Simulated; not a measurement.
**Single-point calculation, with input and output: Ti4CN4**

Ti4CN4 (slab, 9 atoms in the cell), computed with DFT, PBEsol, plane waves, PAW, Ueff = 3 eV on Ti d, no spin polarisation.

The structure derives from an entry of the Crystallography Open Database. Figures and captions count atoms from 1; the log counts them from 0 in places.

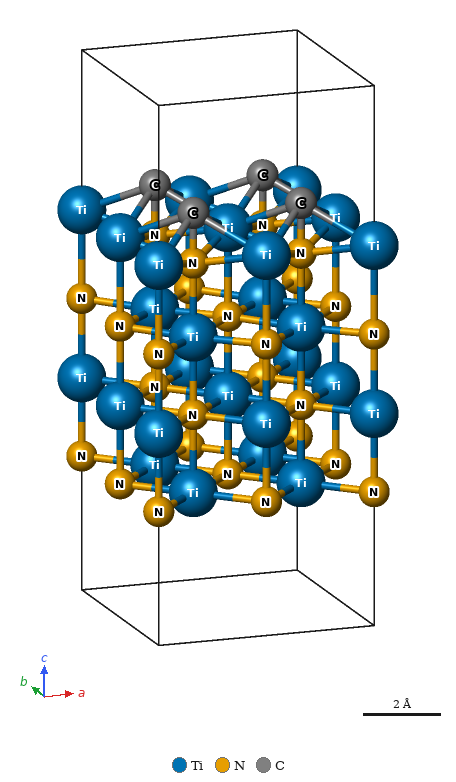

**Figure 1.** The structure (ball-and-stick view of the 2 × 2 repeat of the cell, with the vacuum cut short, seen slightly off an axis). An atom can appear more than once, as a periodic image.

**The input**
```yaml
crystal:
  lattice:
    - [2.9726300472, 0.0, 0.0]
    - [0.0, 2.9726300472, 0.0]
    - [0.0, 0.0, 25.305900593]
  atoms:
    - { symbol: Ti, position: [0.5, 0.5, 0.3358900415] }
    - { symbol: "N", position: [0.0, 0.0, 0.3358900415] }
    - { symbol: Ti, position: [0.0, 0.0, 0.4189523635] }
    - { symbol: "N", position: [0.5, 0.5, 0.4189523635] }
    - { symbol: Ti, position: [0.5, 0.5, 0.5012362982] }
    - { symbol: "N", position: [0.0, 0.0, 0.5034575511] }
    - { symbol: Ti, position: [0.0, 0.0, 0.5975740617] }
    - { symbol: "N", position: [0.5, 0.5, 0.5799108012] }
    - { symbol: C, position: [0.5, 0.5, 0.6333112969] }
basis:
  ecutwfc: 420
kpoints:
  mp_grid: { grid: [10, 10, 1] }
hamiltonian:
  xc: pbesol
  hubbard: { sites: [{ species: Ti, l: d, u_eff: 3.0 }], double_counting: fll }
scf:
  occupations: { method: gaussian, width: 0.1 }
output:
  forces: true
  eigenvalues: true
efield:
  axis: 3
  dipole_correction: true
  ramp_width: 0.04
```

Run on 2 threads of Intel Xeon (Granite Rapids), 32 GiB of memory available, shared host.

Launch command:
```bash
dft run input.yaml --threads 2 --pin off --max-ram 5120MiB --backend cpu --events-out ev --progress --plain --runs-dir out
```

**What the program printed**
```
Ti: projections on atomic orbitals take those of the free atom [Ne] 3s2 3p6 3d2 4s2, of charge +0.00 (hamiltonian.pseudopotentials.projection_atoms); the dataset's partial waves leave at most 4.1e-7 of an orbital's norm unspanned inside its sphere
N: projections on atomic orbitals take those of the free atom [He] 2s2 2p3, of charge +0.00 (hamiltonian.pseudopotentials.projection_atoms); the dataset's partial waves leave at most 9.3e-9 of an orbital's norm unspanned inside its sphere
C: projections on atomic orbitals take those of the free atom [He] 2s2 2p2, of charge +0.00 (hamiltonian.pseudopotentials.projection_atoms); the dataset's partial waves leave at most 3.7e-9 of an orbital's norm unspanned inside its sphere
Engine: dft, x86_64-unknown-linux-gnu
Pseudopotentials: kind: paw
Pseudopotential: Ti, paw, valence charge 12, recommended cutoff 420 eV (normal), Ti.paw
Pseudopotential: N, paw, valence charge 5, recommended cutoff 420 eV (normal), N.paw
Pseudopotential: C, paw, valence charge 4, recommended cutoff 420 eV (normal), C.paw
Functional definition: PBEsol
  exchange = pbesol_x
  correlation = pbesol_c
Crystal: 9 atoms, lattice volume = 223.616 Å³
Basis set: ecut = 420 eV, 4233 PW (Γ), exchange–correlation on 40×40×360 points (8 copies of the dense FFT grid, shifted against one another)
Bands: 45, of which v1, the nominal top of the filled ones, is band 36 counted from 1 (35 counted from 0)
Symmetry: 8 space group operations
Space group: P4mm (ITA 99), of the structure as read, at distance tolerance 6.1e-5 Å
k-points: 21 of 100
Non-local potential: Ti, projectors of the file, l = 0: 3, l = 1: 2, l = 2: 3, l = 3: 1
Non-local potential: N, projectors of the file, l = 0: 2, l = 1: 2, l = 2: 1
Non-local potential: C, projectors of the file, l = 0: 2, l = 1: 2, l = 2: 1
PAW form: soft (Blöchl's): semilocal exchange-correlation on the pseudo side does not see the compensation charge
PAW frozen core: Ti, regenerated for the run's functional, and the local potential with it (the file was generated under x = pbe(κ = 0.804, μ = 0.2195149727645171), c = pbe(β = 0.06672455060314922))
PAW frozen core: N, regenerated for the run's functional, and the local potential with it (the file was generated under x = pbe(κ = 0.804, μ = 0.2195149727645171), c = pbe(β = 0.06672455060314922))
PAW frozen core: C, regenerated for the run's functional, and the local potential with it (the file was generated under x = pbe(κ = 0.804, μ = 0.2195149727645171), c = pbe(β = 0.06672455060314922))
PAW one-centre angular grid: Ti, 590 points (default); XC on 64 Gauss nodes
PAW one-centre angular grid: N, 110 points (default); XC on 64 Gauss nodes
PAW one-centre angular grid: C, 110 points (default); XC on 64 Gauss nodes
Initial density: superposition of atomic densities (neutral atoms: chi_scale 0, normalization atom)
Initial wavefunctions: pseudopotential atomic-orbital guess
Functional: x = pbesol(κ = 0.804, μ = 0.12345679012345678), c = pbesol(β = 0.046)
SCF iter   1: F=—  HF=-11668.151240 eV  |F-HF|=—  |Δ(HF+E_count)|=         —  Δρ=1.37e-1  dr2=7.49e1  ethr=3.10e-3  p=-0.000 e·Å  D=-3.46e-6 V/Å  ΔV_dip=0.00 eV  dr2_dipole=1.23e1  V_vac-E_F(+/−)=7.77/7.77 eV  ⟨swp⟩=7.3  Hψ=4613  notcnv=0  defer=1
efield: sawtooth ramp at fractional position 0.9646 (placed from the atoms, in the widest stretch of the axis that holds none; the zero of the levels goes with the place), width 0.0400; the density the first Hamiltonian is built on has a dipole p = -0.000 e·Å; the dipole correction subtracts the counter field D = -3.46e-6 V/Å, which shifts the + side's vacuum level by +0.00 eV against the − side's; the planar-averaged density in the ramp window peaks in size at 7.7e-6 e/Å³
preconditioner: auto → LDOS  [insulator: Δε(μ)=0.170 eV  Ē_g=11.242 eV  σ=0.100 eV  W_gap=0.66  n_scr=46 (ndim 8)  ℏωp=15.7 eV  f_vac=0.557  D(μ)=1.90/eV (n_scr^D=8)  ε∞_Penn≈3.0  β→1.0]
SCF iter   2: F=—  HF=-11697.037689 eV  |F-HF|=—  |Δ(HF+E_count)|=    2.89e1  Δρ=3.70e-1  dr2=5.98e2  ethr=3.10e-3  p=-0.454 e·Å  D=-3.67e-1 V/Å  ΔV_dip=9.29 eV  dr2_dipole=1.06e2  V_vac-E_F(+/−)=9.17/-0.12 eV  ⟨swp⟩=12.6  Hψ=6042  notcnv=0  defer=56  recentre
SCF iter   3: F=—  HF=-11657.376812 eV  |F-HF|=—  |Δ(HF+E_count)|=    3.97e1  Δρ=5.52e-2  dr2=1.40e1  ethr=3.10e-3  p=-0.056 e·Å  D=-4.51e-2 V/Å  ΔV_dip=1.14 eV  dr2_dipole=6.18e-1  V_vac-E_F(+/−)=6.97/5.83 eV  ⟨swp⟩=8.0  Hψ=4485  notcnv=0  defer=61
SCF iter   4: F=—  HF=-11655.543592 eV  |F-HF|=—  |Δ(HF+E_count)|=    1.83e0  Δρ=2.54e-2  dr2=3.50e0  ethr=3.10e-3  p=-0.079 e·Å  D=-6.39e-2 V/Å  ΔV_dip=1.62 eV  dr2_dipole=5.36e-1  V_vac-E_F(+/−)=6.34/4.72 eV  ⟨swp⟩=6.4  Hψ=2058  notcnv=0  defer=47
SCF iter   5: F=—  HF=-11655.252642 eV  |F-HF|=—  |Δ(HF+E_count)|=   2.91e-1  Δρ=1.07e-2  dr2=4.92e-1  ethr=3.10e-3  p=-0.129 e·Å  D=-1.04e-1 V/Å  ΔV_dip=2.63 eV  dr2_dipole=1.89e-2  V_vac-E_F(+/−)=6.11/3.47 eV  ⟨swp⟩=5.0  Hψ=1670  notcnv=0  defer=36
SCF iter   6: F=—  HF=-11655.197566 eV  |F-HF|=—  |Δ(HF+E_count)|=   5.51e-2  Δρ=3.36e-3  dr2=1.54e-1  ethr=6.83e-4  p=-0.188 e·Å  D=-1.52e-1 V/Å  ΔV_dip=3.85 eV  dr2_dipole=5.78e-2  V_vac-E_F(+/−)=6.14/2.29 eV  ⟨swp⟩=6.0  Hψ=2179  notcnv=0  defer=44
SCF iter   7: F=—  HF=-11655.203992 eV  |F-HF|=—  |Δ(HF+E_count)|=   6.43e-3  Δρ=3.98e-3  dr2=1.54e-1  ethr=2.14e-4  p=-0.212 e·Å  D=-1.71e-1 V/Å  ΔV_dip=4.33 eV  dr2_dipole=5.20e-2  V_vac-E_F(+/−)=6.14/1.81 eV  ⟨swp⟩=2.8  Hψ=1417  notcnv=0  defer=34
SCF iter   8: F=—  HF=-11655.200564 eV  |F-HF|=—  |Δ(HF+E_count)|=   3.43e-3  Δρ=2.42e-3  dr2=3.28e-2  ethr=2.14e-4  p=-0.216 e·Å  D=-1.74e-1 V/Å  ΔV_dip=4.42 eV  dr2_dipole=9.75e-3  V_vac-E_F(+/−)=6.13/1.72 eV  ⟨swp⟩=3.0  Hψ=1202  notcnv=0  defer=36
SCF iter   9: F=—  HF=-11655.197827 eV  |F-HF|=—  |Δ(HF+E_count)|=   2.74e-3  Δρ=1.06e-3  dr2=5.57e-3  ethr=4.55e-5  p=-0.208 e·Å  D=-1.68e-1 V/Å  ΔV_dip=4.25 eV  dr2_dipole=2.10e-3  V_vac-E_F(+/−)=6.11/1.86 eV  ⟨swp⟩=2.1  Hψ=1194  notcnv=0  defer=34
SCF iter  10: F=—  HF=-11655.197521 eV  |F-HF|=—  |Δ(HF+E_count)|=   3.05e-4  Δρ=2.94e-4  dr2=3.17e-4  ethr=7.74e-6  p=-0.200 e·Å  D=-1.62e-1 V/Å  ΔV_dip=4.10 eV  dr2_dipole=1.87e-5  V_vac-E_F(+/−)=6.09/1.98 eV  ⟨swp⟩=2.6  Hψ=1675  notcnv=0  defer=34
SCF iter  11: F=—  HF=-11655.197502 eV  |F-HF|=—  |Δ(HF+E_count)|=   1.93e-5  Δρ=8.82e-5  dr2=9.49e-5  ethr=4.41e-7  p=-0.201 e·Å  D=-1.62e-1 V/Å  ΔV_dip=4.11 eV  dr2_dipole=5.90e-5  V_vac-E_F(+/−)=6.09/1.98 eV  ⟨swp⟩=3.0  Hψ=1665  notcnv=0  defer=34
SCF iter  12: F=—  HF=-11655.197384 eV  |F-HF|=—  |Δ(HF+E_count)|=   1.18e-4  Δρ=6.65e-5  dr2=3.29e-5  ethr=1.32e-7  p=-0.200 e·Å  D=-1.62e-1 V/Å  ΔV_dip=4.10 eV  dr2_dipole=1.43e-5  V_vac-E_F(+/−)=6.09/1.99 eV  ⟨swp⟩=2.4  Hψ=1258  notcnv=0  defer=34
SCF iter  13: F=—  HF=-11655.197384 eV  |F-HF|=—  |Δ(HF+E_count)|=   2.42e-7  Δρ=2.04e-5  dr2=2.92e-6  ethr=4.57e-8  p=-0.200 e·Å  D=-1.62e-1 V/Å  ΔV_dip=4.09 eV  dr2_dipole=9.81e-7  V_vac-E_F(+/−)=6.09/2.00 eV  ⟨swp⟩=2.1  Hψ=1057  notcnv=0  defer=34
SCF iter  14: F=—  HF=-11655.197385 eV  |F-HF|=—  |Δ(HF+E_count)|=   1.05e-6  Δρ=9.83e-6  dr2=8.65e-7  ethr=4.05e-9  p=-0.199 e·Å  D=-1.61e-1 V/Å  ΔV_dip=4.09 eV  dr2_dipole=1.83e-7  V_vac-E_F(+/−)=6.09/2.00 eV  ⟨swp⟩=2.5  Hψ=1525  notcnv=0  defer=34
SCF iter  15: F=—  HF=-11655.197385 eV  |F-HF|=—  |Δ(HF+E_count)|=   8.19e-8  Δρ=5.34e-6  dr2=1.28e-7  ethr=1.20e-9  p=-0.199 e·Å  D=-1.61e-1 V/Å  ΔV_dip=4.08 eV  dr2_dipole=8.17e-9  V_vac-E_F(+/−)=6.09/2.00 eV  ⟨swp⟩=2.1  Hψ=1215  notcnv=0  defer=34
SCF iter  16: F=-11655.197385 eV  HF=-11655.197385 eV  |F-HF|=9.80e-9  |Δ(HF+E_count)|=   3.02e-8  Δρ=3.75e-6  dr2=4.56e-8  ethr=1.39e-10  p=-0.199 e·Å  D=-1.61e-1 V/Å  ΔV_dip=4.08 eV  dr2_dipole=3.84e-9  V_vac-E_F(+/−)=6.09/2.00 eV  ⟨swp⟩=19.1  Hψ=5719  notcnv=0
SCF 1 converged in 16 iterations: F = -11655.197385 eV  dr2 = 4.56e-8
  greatest PAW one-centre occupation: 0.999 electrons in one spin orbital (limit 2), on the Ti atom at site 4 (counted from 0), in its partial waves of l = 0
```

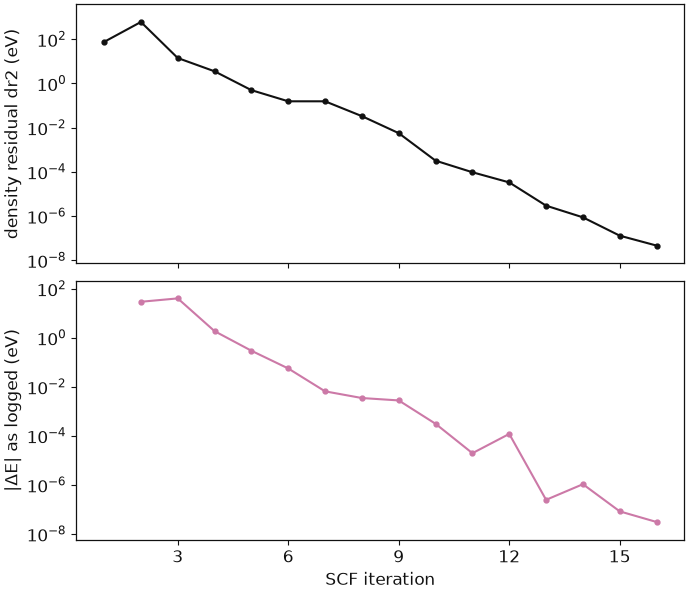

**Figure 2.** Convergence of the self-consistent field: density residual dr2 and size of the energy change against the SCF iteration. The residual comes down, with one marked jump up, by a factor of about 8, at step 2.

```
SCF converged after 16 iterations
Free energy (F): -11655.197385 eV
Harris-Foulkes:  -11655.197385 eV  (|F-HF|=9.80e-9)
Internal energy: -11655.179233 eV  (E = F + TS)
E sigma→0 (E₀):  -11655.188309 eV
Entropy (-TS):   -0.018152 eV (-2.017 meV/atom)
Fermi energy:    3.674013 eV
Dipole field:    D = -0.161319 V/Å  (p = -0.199355 e·Å, saw-weighted, corrected)
Work function:   Φ+ = 6.0881 eV   Φ− = 2.0058 eV
Levels:          The Fermi level and band energies are counted from a zero that moves with the ramp; work functions are not
--- Per-component energies (eV) ---
  E_band       = -1316.235903
  E_kinetic    = 1706.694200
  E_local      = -97124.991470  (includes V_loc(G=0)·N_el)
  E_nonlocal   = 237.873128
  E_hartree    = 47737.907143
  E_xc         = -678.871504
  E_vxc        = -857.849197  (∫ρ·V_xc dr)
  E_hubbard    = 11.597016  (on-site DFT+U / exact-exchange correction)
  E_vhub       = 7.153085  (the Hubbard potential's part of the band-sum identity)
  E_paw        = -4669.977122  (= ΣΔE_a)
  E_vpaw       = -757.232100  (= ΣTr[D̂ρ^β])
  E_aug_tail   = 0.000702  (compensation charges beyond the density's cutoff)
  E_efield     = 0.016080  (sawtooth field / dipole correction)
  E_vefield    = -3.736289  (∫n·V_field dr)
  E_ewald      = 41123.881562
  E_core_change = 0.691033  (= ΣΔE_core)
  E_smearing   = -0.018152  (= −TS)
  E_closure    = -0.000000  (closes the sum)
  Σ components = -11655.197385   (vs F -11655.197385, Δ=0.00e0)
--- Forces (eV/Å), atoms counted from 1 ---
  atom   1  Ti    -0.00000000     0.00000000     2.00623816
  atom   2  N     -0.00000000     0.00000000    -1.38373864
  atom   3  Ti     0.00000000     0.00000000    -0.23400605
  atom   4  N      0.00000000     0.00000000    -0.62545850
  atom   5  Ti     0.00000000     0.00000000     0.08042248
  atom   6  N      0.00000000     0.00000000    -0.22102798
  atom   7  Ti    -0.00000000     0.00000000     0.54750643
  atom   8  N      0.00000000     0.00000000    -0.14831707
  atom   9  C      0.00000000     0.00000000    -0.02164177
  max |Σ_I F_I| component: 2.30e-5 eV/Å
--- Band table (eV; the first three rows and the last of 21) ---
  k-point 0: bands = ["-54.6915", "-54.6639", "-54.4255", "-54.2527", "-31.2787", "-31.1983", "-30.8813", "-30.8813", "-30.8412", "-30.8412", "-30.7256", "-30.6728", "-30.6728", "-30.5828", "-30.5828", "-30.4430", "-16.2480", "-13.3034", "-12.2103", "-11.9145", "-6.5065", "-2.5999", "-1.9858", "-1.4028", "-1.4028", "-1.1746", "0.1962", "0.1962", "0.3980", "0.8573", "0.8573", "0.9030", "1.3851", "1.3851", "1.5322", "2.0238", "2.7958", "3.0401", "3.0401", "3.8904", "4.0878", "4.0878", "4.4907", "4.8275", "5.1221"]
  k-point 1: bands = ["-54.6877", "-54.6601", "-54.4231", "-54.2495", "-31.2694", "-31.2055", "-30.9124", "-30.8975", "-30.8734", "-30.8364", "-30.7071", "-30.7056", "-30.6708", "-30.6225", "-30.5778", "-30.4391", "-16.1495", "-13.1734", "-12.0989", "-11.8179", "-6.4933", "-2.6644", "-2.2513", "-1.6105", "-1.6055", "-1.1886", "-0.5433", "-0.1076", "0.0590", "0.3076", "0.4835", "0.6261", "0.8974", "1.7249", "2.0520", "2.5572", "2.9981", "3.0679", "3.2467", "3.8397", "4.0423", "4.2579", "4.9847", "5.3095", "5.3249"]
  k-point 2: bands = ["-54.6772", "-54.6498", "-54.4166", "-54.2405", "-31.2465", "-31.2316", "-31.0156", "-30.9888", "-30.8523", "-30.8237", "-30.7844", "-30.7349", "-30.6795", "-30.6661", "-30.5646", "-30.4298", "-15.8837", "-12.8108", "-11.7957", "-11.5557", "-6.4653", "-3.3451", "-2.6048", "-2.1432", "-2.0747", "-1.3088", "-1.1763", "-0.8165", "-0.7521", "-0.6662", "-0.2624", "0.0250", "0.0340", "2.6976", "2.8561", "3.1566", "3.2778", "3.4564", "3.8038", "4.0107", "4.1587", "4.6304", "5.1393", "5.3560", "5.7562"]
  k-point 20: bands = ["-54.6142", "-54.5869", "-54.3638", "-54.1779", "-31.2136", "-31.2136", "-31.1284", "-31.1284", "-31.1247", "-31.1062", "-30.9290", "-30.9290", "-30.8804", "-30.8804", "-30.7443", "-30.3747", "-15.5320", "-12.0217", "-11.5406", "-11.2236", "-5.3527", "-3.5646", "-3.5646", "-2.3095", "-2.3095", "-1.4206", "-1.4206", "-1.1162", "-0.7102", "-0.5281", "-0.5281", "0.5750", "0.5943", "0.5943", "1.1023", "2.1850", "2.1850", "4.2069", "4.2069", "5.3909", "5.7959", "5.7959", "5.9075", "6.1747", "6.1970"]
Occupation matrices written to [file]
```

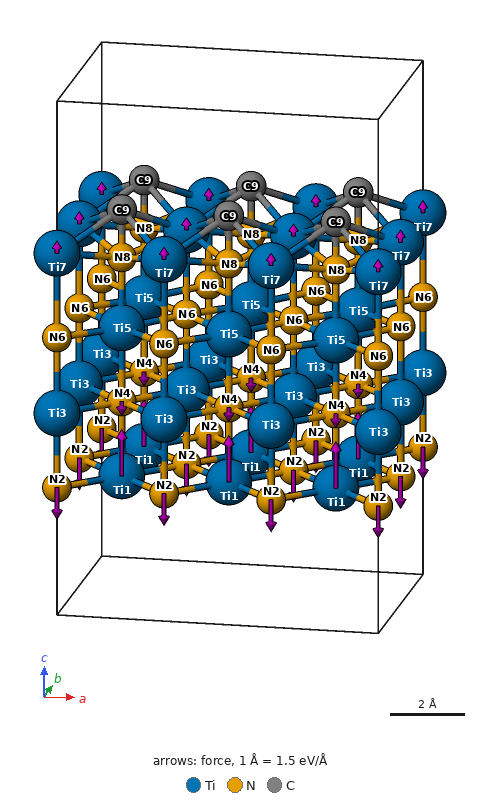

**Figure 3.** Forces on the atoms as pink arrows (ball-and-stick view of the 3 × 2 repeat of the cell, with the vacuum cut short, seen slightly off an axis; atoms are numbered from 1 in the order of the input); the smallest are left out. The largest act on Ti1 (2.01 eV/Å); N2 (1.38 eV/Å); N4 (0.63 eV/Å). The geometry is not a stationary point of this energy.

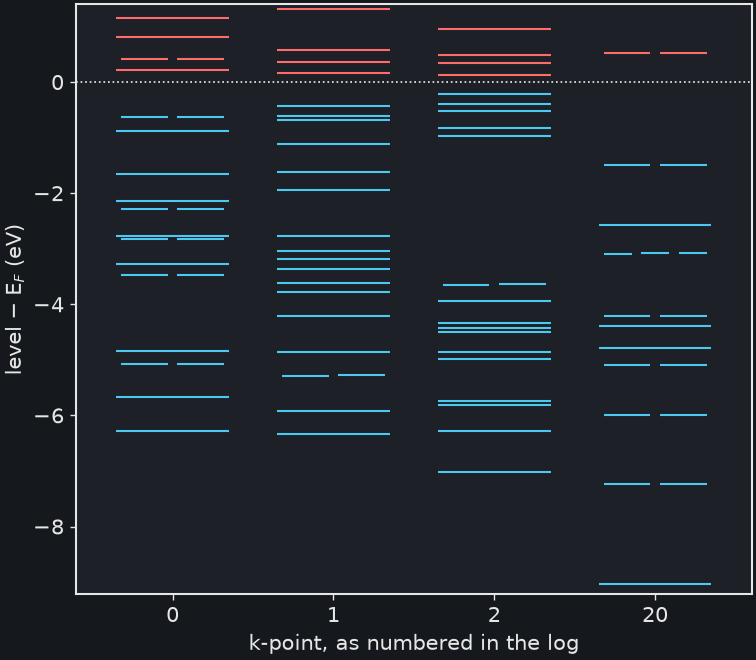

**Figure 4.** Kohn–Sham levels near the Fermi level (dotted) at the few k-points that the log prints; levels within 0.02 eV of each other stand side by side. The system is metallic on the full mesh.

**Results in brief**

| quantity | value |
| --- | --- |
| outcome | converged |
| electrons treated | 72 |
| free energy | −11655.1974 eV |
| Fermi energy | 3.674 eV |
| gap on the k-point mesh | none (metallic) |
| largest force (length of the vector) | 2.006 eV/Å |
| wall time | 11 s (CPU time 21 s) |
| peak memory | 0.68 GiB |

**Remarks**

Settings chosen away from the usual ones: hamiltonian.hubbard set to {"sites": [{"species": "Ti", "l": "d", "u_eff": 3.0}], "double_counting": "fll"}.
